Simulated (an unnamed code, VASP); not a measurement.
# Cross-check of GaAs between VASP and the unnamed code

Aim: how closely do two programs agree when they are given the same cell, functional and k mesh? The cell is a member of a volume series, scaled by 0.96 from a relaxed one, so a pressure remains.

Main program and level: unnamed code; plane waves, with VASP 6.6.1 beside it; zone-centre phonons at LDA.

## Step 1: Starting point

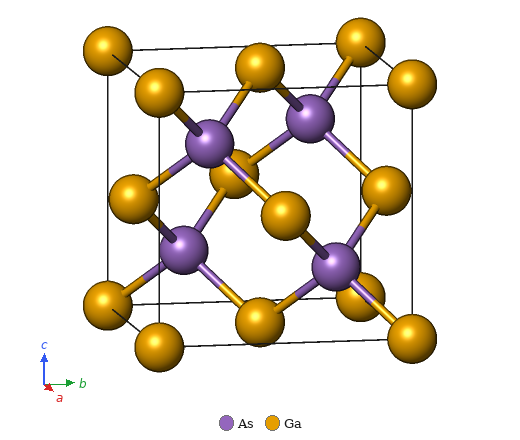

The cell as given, slightly off an axis (arsenic purple, gallium orange). This picture shows the conventional cell, with its axes. Bonds to atoms that aren't drawn are left out. Some periodic images of atoms are drawn too.

## Step 2: VASP: zone-centre phonons, LDA

Second derivatives magnify differences that forces hide, and they need a tight electronic threshold.

Lines of VASP's logs that name or quote its potential files are left out.

INCAR

```
SYSTEM = GaAs
PREC = Accurate
ENCUT = 500
EDIFF = 1E-08
NELM = 100
ISMEAR = 0
SIGMA = 0.03
LREAL = .FALSE.
ALGO = Normal
GGA = CA
NBANDS = 15
LORBIT = 11
LWAVE = .FALSE.
LCHARG = .FALSE.
KPAR = 4
IBRION = 8
LEPSILON = .TRUE.
LPEAD = .TRUE.
ISIF = 2
```

POSCAR

```
GaAs
1.0
    0.0000000000      2.7672140822      2.7672140822
    2.7672140822      0.0000000000      2.7672140822
    2.7672140822      2.7672140822      0.0000000000
As Ga
1 1
Direct
    0.7500000000      0.7500000000      0.7500000000
    0.0000000000      0.0000000000      0.0000000000
```

KPOINTS

```
Automatic mesh
0
Gamma
12 12 12
0 0 0
```

The projector-augmented-wave data sets are As and Ga_d (LDA family, release 64).

On the command line:

```console
$ mpirun -np 4 vasp_std
```

Numbers of over 12 decimals in the logs are rounded to 6 here.

Output:

```text
[banner, memory and clock lines left out]
running    4 mpi-ranks, on    1 nodes
 distrk:  each k-point on    1 cores,    4 groups
 distr:  one band on    1 cores,    1 groups

 POSCAR found type information on POSCAR AsGa
 POSCAR found :  2 types and       2 ions
 LDA part: xc-table for (Slater(with rela. corr.)+CA(PZ))
 , standard interpolation
 POSCAR, INCAR and KPOINTS ok, starting setup
 FFT: planning ... GRIDC
 FFT: planning ... GRID_SOFT
 FFT: planning ... GRID
 WAVECAR not read
 entering main loop
       N       E                     dE             d eps       ncg     rms          rms(c)
DAV:   1     0.803063710755E+02    0.80306E+02   -0.89715E+03  2223   0.164E+03
DAV:   2    -0.345877375860E+01   -0.83765E+02   -0.80318E+02  2384   0.311E+02
DAV:   3    -0.977520496555E+01   -0.63164E+01   -0.62941E+01  2622   0.689E+01
DAV:   4    -0.987141995580E+01   -0.96215E-01   -0.96148E-01  2613   0.934E+00
DAV:   5    -0.987285442792E+01   -0.14345E-02   -0.14344E-02  2777   0.101E+00    0.321E+00
DAV:   6    -0.967367561062E+01    0.19918E+00   -0.23353E-01  3359   0.926E+00    0.189E+00
DAV:   7    -0.962702526441E+01    0.46650E-01   -0.73740E-02  3050   0.218E+00    0.531E-01
DAV:   8    -0.962394441619E+01    0.30808E-02   -0.96406E-03  2720   0.115E+00    0.125E-01
DAV:   9    -0.962390118805E+01    0.43228E-04   -0.74110E-04  2694   0.330E-01    0.407E-02
DAV:  10    -0.962390429177E+01   -0.31037E-05   -0.44953E-05  3385   0.817E-02    0.213E-02
DAV:  11    -0.962390887565E+01   -0.45839E-05   -0.69760E-06  2503   0.409E-02    0.294E-03
DAV:  12    -0.962390875339E+01    0.12226E-06   -0.52992E-07  3184   0.110E-02    0.217E-03
DAV:  13    -0.962390875315E+01    0.24284E-09   -0.65256E-08  2694   0.228E-03
   1 F= -.96239088E+01 E0= -.96239088E+01  d E =-.171443E-22
 Linear response reoptimize wavefunctions to high precision
DAV:   1    -0.962390875327E+01   -0.12005E-09   -0.15951E-09  2153   0.345E-04
DAV:   2    -0.962390875331E+01   -0.36380E-10   -0.10776E-10  1521   0.103E-04
 Linear response to external field (no local field effect), progress :
  Direction:   1
       N       E                     dE             d eps       ncg     rms          rms(c)
RMM:   1    -0.158537298529E+00   -0.15854E+00    0.75588E+00  1444   0.931E+00
RMM:   2    -0.174389476304E+01   -0.15854E+01   -0.13039E-02  1917   0.196E+00
RMM:   3    -0.175690105237E+01   -0.13006E-01   -0.29680E-02  2283   0.575E-01
RMM:   4    -0.175727015306E+01   -0.36910E-03   -0.90656E-04  2267   0.129E-01
RMM:   5    -0.175727987067E+01   -0.97176E-05   -0.56456E-05  2245   0.378E-02
RMM:   6    -0.175728093845E+01   -0.10678E-05   -0.67381E-06  2285   0.124E-02
RMM:   7    -0.175728116523E+01   -0.22679E-06   -0.12927E-06  2246   0.410E-03
RMM:   8    -0.175728108893E+01    0.76309E-07    0.41716E-08  2098   0.138E-03
RMM:   9    -0.175728111118E+01   -0.22251E-07   -0.11592E-07  1835   0.486E-04
RMM:  10    -0.175728109913E+01    0.12044E-07    0.11039E-08  1609   0.181E-04
RMM:  11    -0.175728110204E+01   -0.29061E-08   -0.17287E-08   811   0.766E-05
 change of polarisation eV/A/(eV/A) component  1 :     3.515     2.101     0.422
 dielectric tensor                  component  1 :    16.006     8.973     1.800
 Linear response to external field (no local field effect), progress :
  Direction:   2
       N       E                     dE             d eps       ncg     rms          rms(c)
RMM:   1    -0.176565713119E+00   -0.17657E+00    0.80025E+00  1456   0.938E+00
RMM:   2    -0.187366684470E+01   -0.16971E+01   -0.37949E-02  1930   0.197E+00
RMM:   3    -0.188476575608E+01   -0.11099E-01   -0.30209E-02  2281   0.566E-01
RMM:   4    -0.188510821257E+01   -0.34246E-03   -0.74114E-04  2269   0.116E-01
RMM:   5    -0.188511639975E+01   -0.81872E-05   -0.48456E-05  2239   0.343E-02
RMM:   6    -0.188511691950E+01   -0.51975E-06   -0.52966E-06  2291   0.109E-02
RMM:   7    -0.188511701471E+01   -0.95210E-07   -0.87264E-07  2232   0.363E-03
RMM:   8    -0.188511697148E+01    0.43232E-07   -0.38880E-09  2113   0.127E-03
RMM:   9    -0.188511698363E+01   -0.12150E-07   -0.69894E-08  1796   0.427E-04
RMM:  10    -0.188511697660E+01    0.70261E-08    0.47774E-09  1557   0.163E-04
 change of polarisation eV/A/(eV/A) component  2 :     2.101     3.770    -0.608
 dielectric tensor                  component  2 :     8.972    17.098    -2.597
 Linear response to external field (no local field effect), progress :
  Direction:   3
       N       E                     dE             d eps       ncg     rms          rms(c)
RMM:   1    -0.127573494449E+00   -0.12757E+00    0.24659E+00  1475   0.643E+00
RMM:   2    -0.720446114550E+00   -0.59287E+00   -0.65461E-02  1961   0.148E+00
RMM:   3    -0.723705244189E+00   -0.32591E-02   -0.12436E-02  2225   0.419E-01
RMM:   4    -0.723876615465E+00   -0.17137E-03   -0.39633E-04  2232   0.948E-02
RMM:   5    -0.723879622935E+00   -0.30075E-05   -0.20000E-05  2251   0.275E-02
RMM:   6    -0.723880693297E+00   -0.10704E-05   -0.35067E-06  2246   0.863E-03
RMM:   7    -0.723880636434E+00    0.56863E-07   -0.48238E-10  2154   0.291E-03
RMM:   8    -0.723880665107E+00   -0.28673E-07   -0.65283E-08  1968   0.102E-03
RMM:   9    -0.723880660356E+00    0.47512E-08    0.90561E-09  1574   0.359E-04
 change of polarisation eV/A/(eV/A) component  3 :     0.423    -0.608     1.448
[...]
RMM:  12    -0.145009932642E+01    0.10758E-05    0.41527E-08 12263   0.160E-04    0.434E-06
 change of polarisation eV/A/(eV/A) component  1 :     2.744     0.815     0.449
 dielectric tensor                  component  1 :    12.714     3.478     1.919
 Linear response to external field, progress :
  Direction:   2
       N       E                     dE             d eps       ncg     rms          rms(c)
RMM:   1    -0.154592040088E+00   -0.15459E+00    0.60061E+00  5666   0.837E+00
RMM:   2    -0.144609541031E+01   -0.12915E+01   -0.39147E-02  7467   0.181E+00    0.153E+00
RMM:   3    -0.140829478821E+01    0.37801E-01   -0.32523E-02 16867   0.103E+00    0.898E-01
RMM:   4    -0.144309257985E+01   -0.34798E-01   -0.36337E-02 18848   0.112E+00    0.115E-01
RMM:   5    -0.144546018292E+01   -0.23676E-02   -0.15302E-03 15805   0.268E-01    0.345E-02
RMM:   6    -0.144998811546E+01   -0.45279E-02   -0.19261E-04 17385   0.952E-02    0.161E-02
RMM:   7    -0.144987331173E+01    0.11480E-03   -0.16680E-05 16519   0.317E-02    0.211E-03
RMM:   8    -0.145013777243E+01   -0.26446E-03   -0.68624E-06 17756   0.984E-03    0.640E-04
RMM:   9    -0.145011327572E+01    0.24497E-04    0.55718E-07 17656   0.315E-03    0.311E-04
RMM:  10    -0.145010364066E+01    0.96351E-05   -0.90017E-07 17618   0.103E-03    0.677E-05
RMM:  11    -0.145010112346E+01    0.25172E-05   -0.12801E-08 17225   0.407E-04    0.192E-05
RMM:  12    -0.145010251232E+01   -0.13889E-05   -0.15125E-07 12266   0.159E-04    0.445E-06
 change of polarisation eV/A/(eV/A) component  2 :     0.721     2.744     0.435
 dielectric tensor                  component  2 :     3.080    12.714     1.859
 Linear response to external field, progress :
  Direction:   3
       N       E                     dE             d eps       ncg     rms          rms(c)
RMM:   1    -0.154464596929E+00   -0.15446E+00    0.60074E+00  5667   0.837E+00
RMM:   2    -0.144605927849E+01   -0.12916E+01   -0.39267E-02  7468   0.181E+00    0.153E+00
RMM:   3    -0.140829556170E+01    0.37764E-01   -0.32451E-02 16863   0.103E+00    0.898E-01
RMM:   4    -0.144309965440E+01   -0.34804E-01   -0.36376E-02 18852   0.112E+00    0.115E-01
RMM:   5    -0.144546211976E+01   -0.23625E-02   -0.15145E-03 15805   0.268E-01    0.345E-02
RMM:   6    -0.144999057734E+01   -0.45285E-02   -0.19517E-04 17380   0.953E-02    0.161E-02
RMM:   7    -0.144987352327E+01    0.11705E-03   -0.15294E-05 16530   0.317E-02    0.211E-03
RMM:   8    -0.145013705183E+01   -0.26353E-03   -0.68946E-06 17757   0.984E-03    0.639E-04
RMM:   9    -0.145011280861E+01    0.24243E-04    0.49642E-07 17639   0.314E-03    0.311E-04
RMM:  10    -0.145010590668E+01    0.69019E-05   -0.95512E-07 17633   0.103E-03    0.674E-05
RMM:  11    -0.145010215378E+01    0.37529E-05    0.32065E-08 17228   0.407E-04    0.190E-05
RMM:  12    -0.145010197404E+01    0.17974E-06   -0.17772E-07 12291   0.160E-04    0.459E-06
 change of polarisation eV/A/(eV/A) component  3 :     0.601     0.663     2.744
 dielectric tensor                  component  3 :     2.567     2.829    12.714
 Linear response DOF=           2
 Linear response progress:
  Degree of freedom:   1/  2
       N       E                     dE             d eps       ncg     rms          rms(c)
RMM:   1    -0.451780396050E-01   -0.45178E-01    0.60395E-02 18858   0.161E+00
RMM:   2    -0.444004840173E-01    0.77756E-03   -0.45470E-03 15066   0.436E-01    0.851E-02
RMM:   3    -0.443804643687E-01    0.20020E-04   -0.46240E-04 16743   0.137E-01    0.467E-02
RMM:   4    -0.445588687383E-01   -0.17840E-03   -0.96366E-05 16657   0.599E-02    0.435E-03
RMM:   5    -0.445582616688E-01    0.60707E-06   -0.94068E-06 17307   0.177E-02    0.246E-03
RMM:   6    -0.445453505771E-01    0.12911E-04   -0.48802E-07 16666   0.540E-03    0.751E-04
RMM:   7    -0.445450954440E-01    0.25513E-06    0.79242E-08 17121   0.190E-03    0.343E-04
RMM:   8    -0.445436684193E-01    0.14270E-05    0.70212E-08 16926   0.716E-04    0.379E-05
RMM:   9    -0.445436238424E-01    0.44577E-07   -0.56527E-09 17535   0.244E-04    0.148E-05
RMM:  10    -0.445435649390E-01    0.58903E-07   -0.52579E-09 16896   0.921E-05    0.443E-06
RMM:  11    -0.445435854042E-01   -0.20465E-07   -0.40034E-09 16949   0.380E-05    0.138E-06
RMM:  12    -0.445435516609E-01    0.33743E-07   -0.48053E-09 14959   0.164E-05    0.626E-07
RMM:  13    -0.445435345400E-01    0.17121E-07   -0.52162E-09  9520   0.875E-06    0.402E-07
RMM:  14    -0.445435465274E-01   -0.11987E-07   -0.59997E-09  7837   0.600E-06    0.643E-08
 first order change of Fermi-energy  -0.14475E+00
 force on displaced ion       1 direction 1 : -10.628   0.000   0.000
 Born effective charge ion    1 direction 1 :  -1.973   0.000   0.000
 Linear response progress:
  Degree of freedom:   2/  2
       N       E                     dE             d eps       ncg     rms          rms(c)
RMM:   1    -0.167374738481E+00   -0.16737E+00    0.11875E-01 10629   0.867E+00
RMM:   2    -0.165415402157E+00    0.19593E-02   -0.25030E-02 16117   0.138E+00    0.456E-02
RMM:   3    -0.165767407839E+00   -0.35201E-03   -0.35557E-03 16792   0.405E-01    0.292E-02
RMM:   4    -0.165639431270E+00    0.12798E-03   -0.14854E-03 17728   0.168E-01    0.902E-03
RMM:   5    -0.165635218720E+00    0.42125E-05   -0.83391E-05 17471   0.394E-02    0.341E-03
RMM:   6    -0.165636353461E+00   -0.11347E-05   -0.31079E-05 17325   0.139E-02    0.432E-04
RMM:   7    -0.165632149089E+00    0.42044E-05   -0.11804E-05 17280   0.569E-03    0.249E-04
RMM:   8    -0.165632235473E+00   -0.86384E-07   -0.60735E-06 17517   0.239E-03    0.670E-05
RMM:   9    -0.165632378941E+00   -0.14347E-06   -0.32178E-06 17291   0.100E-03    0.209E-05
RMM:  10    -0.165632216828E+00    0.16211E-06   -0.14881E-06 17813   0.448E-04    0.111E-05
RMM:  11    -0.165632102929E+00    0.11390E-06   -0.81181E-07 17104   0.198E-04    0.456E-06
RMM:  12    -0.165632086882E+00    0.16047E-07   -0.53706E-07 17321   0.963E-05    0.170E-06
RMM:  13    -0.165632029912E+00    0.56971E-07   -0.33388E-07 17495   0.493E-05    0.787E-07
RMM:  14    -0.165632040347E+00   -0.10435E-07   -0.13465E-07 16314   0.265E-05    0.202E-07
RMM:  15    -0.165632038487E+00    0.18591E-08   -0.10908E-07 14867   0.162E-05    0.559E-08
 first order change of Fermi-energy   0.14802E+00
 force on displaced ion       2 direction 1 : -10.654  -0.000  -0.000
 Born effective charge ion    2 direction 1 :   1.971   0.000   0.000
 Born effective charges drift removed
 Linear response finished
```

From OUTCAR (step 2):

```text
ion  position               nearest neighbor table
   1  0.750  0.750  0.750-   2 2.40   2 2.40   2 2.40   2 2.40
   2  0.000  0.000  0.000-   1 2.40   1 2.40   1 2.40   1 2.40

  LATTYP: Found a face centered cubic cell.
 ALAT       =     5.5344281644

 Subroutine GETGRP returns: Found 24 space group operations
 (whereof 24 operations were pure point group operations)

The static configuration has the point symmetry T_d .

 Found     72 irreducible k-points:

   k-points           NKPTS =     72   k-points in BZ     NKDIM =     72   number of bands    NBANDS=     15

   dimension x,y,z NGX =    30 NGY =   30 NGZ =   30
   dimension x,y,z NGXF=    60 NGYF=   60 NGZF=   60

   ENCUT  =  500.0 eV  36.75 Ry    6.06 a.u.   7.14  7.14  7.14*2*pi/ulx,y,z

   NELECT =      18.0000    total number of electrons

 k-points in reciprocal lattice and weights: Automatic mesh
   0.00000000  0.00000000  0.00000000       0.001
   0.08333333  0.00000000  0.00000000       0.005
   0.16666667  0.00000000  0.00000000       0.005
   0.25000000  0.00000000  0.00000000       0.005
   0.33333333  0.00000000  0.00000000       0.005
   0.41666667  0.00000000  0.00000000       0.005
   0.50000000  0.00000000  0.00000000       0.002
   0.08333333  0.08333333  0.00000000       0.003
   0.16666667  0.08333333  0.00000000       0.014
[...]
-0.33333333  0.50000000  0.16666667       0.007
  -0.25000000  0.50000000  0.25000000       0.003

 average (electrostatic) potential at core
       1 -53.2188       2 -66.9896

  Total        0.8932617      0.8932617      0.8932617      0.0000000      0.0000000     -0.0000000
  in kB       33.7699988     33.7699988     33.7699988      0.0000000      0.0000000     -0.0000000
  external PRESSURE =      33.7699988 kB  Pullay stress =       0.0000000 kB

  energy-cutoff  :      500.00
  volume of cell :       42.38
      direct lattice vectors                 reciprocal lattice vectors
     0.000000000  2.767214082  2.767214082    -0.180687141  0.180687141  0.180687141
     2.767214082  0.000000000  2.767214082     0.180687141 -0.180687141  0.180687141
     2.767214082  2.767214082  0.000000000     0.180687141  0.180687141 -0.180687141

 POSITION                                       TOTAL-FORCE (eV/Angst)
 -----------------------------------------------------------------------------------
      4.15082      4.15082      4.15082         0.000000      0.000000      0.000000
      0.00000      0.00000      0.00000        -0.000000     -0.000000     -0.000000
 -----------------------------------------------------------------------------------
    total drift:                                0.000000      0.000000      0.000000

 MACROSCOPIC STATIC DIELECTRIC TENSOR (including local field effects in DFT)
 ------------------------------------------------------
          12.714377     0.000000     0.000000
           0.000000    12.714377     0.000000
           0.000000    -0.000000    12.714377
 ------------------------------------------------------

 PIEZOELECTRIC TENSOR (including local field effects)  for field in x, y, z        (C/m^2)
          XX          YY          ZZ          XY          YZ          ZX
  --------------------------------------------------------------------------------
  x     0.00000    -0.00000    -0.00000     0.00000     0.75617     0.00000
  y    -0.00000     0.00000     0.00000     0.00000     0.00000     0.75617
  z    -0.00000    -0.00000     0.00000     0.75617     0.00000     0.00000

 BORN EFFECTIVE CHARGES (including local field effects) (in |e|, cummulative output)
 ---------------------------------------------------------------------------------
 ion    1
    1    -1.97568     0.00000    -0.00000
    2     0.00000    -1.97568     0.00000
    3     0.00000     0.00000    -1.97568
 ion    2
    1     1.97568    -0.00000     0.00000
    2    -0.00000     1.97568    -0.00000
    3    -0.00000    -0.00000     1.97568

 Eigenvectors and eigenvalues of the dynamical matrix
 ----------------------------------------------------

   1 f  =    8.486193 THz    53.320324 2PiTHz  283.068933 cm-1    35.096059 meV
             X         Y         Z           dx          dy          dz
      4.150821  4.150821  4.150821     0.000000    0.693855    0.000000
      0.000000  0.000000  0.000000     0.000000   -0.720114    0.000000

   2 f  =    8.486193 THz    53.320324 2PiTHz  283.068933 cm-1    35.096059 meV
             X         Y         Z           dx          dy          dz
      4.150821  4.150821  4.150821    -0.693855    0.000000    0.000000
      0.000000  0.000000  0.000000     0.720114    0.000000    0.000000

   3 f  =    8.486193 THz    53.320324 2PiTHz  283.068933 cm-1    35.096059 meV
             X         Y         Z           dx          dy          dz
      4.150821  4.150821  4.150821     0.000000    0.000000   -0.693855
      0.000000  0.000000  0.000000     0.000000    0.000000    0.720114

   4 f/i=    0.005038 THz     0.031655 2PiTHz    0.168052 cm-1     0.020836 meV
             X         Y         Z           dx          dy          dz
      4.150821  4.150821  4.150821     0.720114    0.000000    0.000000
      0.000000  0.000000  0.000000     0.693855    0.000000    0.000000

   5 f/i=    0.005038 THz     0.031655 2PiTHz    0.168052 cm-1     0.020836 meV
             X         Y         Z           dx          dy          dz
      4.150821  4.150821  4.150821     0.000000   -0.720114    0.000000
      0.000000  0.000000  0.000000     0.000000   -0.693855    0.000000

   6 f/i=    0.005038 THz     0.031655 2PiTHz    0.168052 cm-1     0.020836 meV
             X         Y         Z           dx          dy          dz
      4.150821  4.150821  4.150821     0.000000    0.000000    0.720114
      0.000000  0.000000  0.000000     0.000000    0.000000    0.693855

 MACROSCOPIC STATIC DIELECTRIC TENSOR IONIC CONTRIBUTION
 ------------------------------------------------------
           1.566216     0.000000    -0.000000
           0.000000     1.566216     0.000000
          -0.000000     0.000000     1.566216
 ------------------------------------------------------

 ELASTIC MODULI CONTR FROM IONIC RELAXATION (kBar)
 Direction    XX          YY          ZZ          XY          YZ          ZX
 --------------------------------------------------------------------------------
 XX          -0.0000     -0.0000     -0.0000     -0.0000     -0.0000     -0.0000
 YY          -0.0000     -0.0000     -0.0000     -0.0000     -0.0000     -0.0000
 ZZ          -0.0000     -0.0000     -0.0000     -0.0000     -0.0000     -0.0000
 XY          -0.0000     -0.0000     -0.0000   -282.6693      0.0000     -0.0000
 YZ          -0.0000     -0.0000     -0.0000      0.0000   -282.6693     -0.0000
 ZX          -0.0000     -0.0000     -0.0000     -0.0000     -0.0000   -282.6693
 --------------------------------------------------------------------------------

 PIEZOELECTRIC TENSOR IONIC CONTR  for field in x, y, z        (C/m^2)
          XX          YY          ZZ          XY          YZ          ZX
  --------------------------------------------------------------------------------
  x    -0.00000    -0.00000    -0.00000     0.00000    -0.62609    -0.00000
  y    -0.00000    -0.00000    -0.00000    -0.00000    -0.00000    -0.62609
  z    -0.00000    -0.00000    -0.00000    -0.62609     0.00000    -0.00000
```

[end of part 1 of 2]

[Lines on the potential files, build, host, timing and source positions are cut from VASP's logs without a mark.]

[Logs are printed without paths, hosts, clocks, repeated set-up lines and the standing remarks that a program may print on its own settings, such as how far it seeks lower states.]

[Hosts, paths, dates, database ids (printed as entryN), source tags and the programs' standing remarks are cut or masked in the printed files.]
